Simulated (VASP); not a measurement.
# The band structure of BiTeI, by element

BiTeI, trigonal, space group P3m1 (No. 156); a = 4.339 Å and c = 6.854 Å. A TB-mBJ calculation by VASP (a plane-wave cutoff of 350 eV and 6 × 6 × 4 k-points). The size of the dots shows how much of each state lies on each element, as shares of the weight projected on atoms.

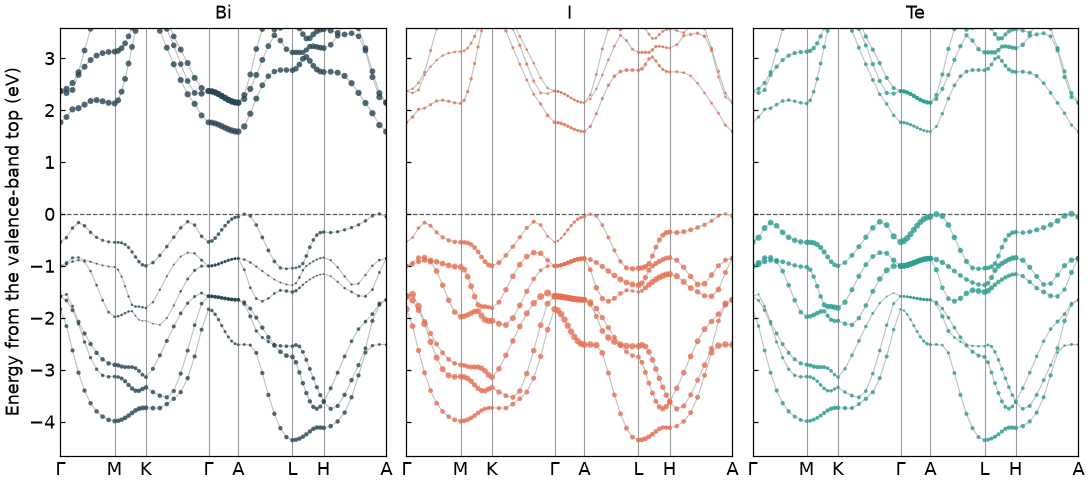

At the valence-band top, between A and H (about 11 % of the way from A), 62 % of the weight lies on Te, 19 % on Bi and 19 % on I. At the conduction-band bottom, at A, 68 % of the weight lies on Bi, 18 % on I and 14 % on Te. Along this path the valence-band top lies between A and H (about 11 % of the way from A) and the conduction-band bottom at A. That makes an indirect gap of 1.58 eV. Vertical transitions start at 1.64 eV, at A. Another maximum, between A and L (about 11 % of the way from A), lies only 7 meV lower. No spin–orbit coupling is included, which for Bi and I changes the bands noticeably.

Run time: 53 s on 4 MPI ranks of AMD EPYC 9R45 (Zen 5), shared host (VASP, SCF and bands, TB-mBJ, BiTeI, 3 atoms, k-mesh 6×6×4, cutoff 350 eV).
